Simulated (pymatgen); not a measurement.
# What a change of the lattice constants does to the lines of Mg₂Al₂Se₅

Mg₂Al₂Se₅ (space group P3̄m1, No. 164), with a = 3.887 Å and c = 16.336 Å (computed by DFT). Kinematic patterns for Mo Kα radiation (0.7107 Å), computed for this cell and for copies with all axes scaled by −2.0 % and +1.0 %.

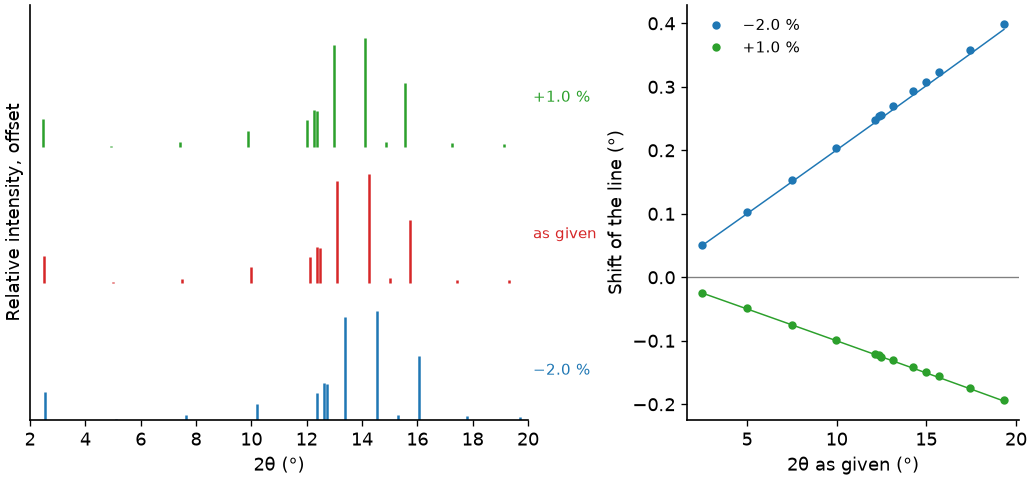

When every axis shrinks by 2.0 %, (001) at 2.49° moves by 0.05° and (016) at 19.33° by 0.40°. Differentiating Bragg's law gives Δ(2θ) = −2 tan θ · Δd/d (the curves on the right), so the same strain shifts lines at high angles most. That's why lattice constants are best taken from them. The run says nothing on whether this crystal structure is the stable one.

What the underlying runs cost (pymatgen, X-ray powder pattern, Mg2Al2Se5): 3 runs, 1.5 to 1.6 s each, on 1 thread of Arm Neoverse V1, shared host.
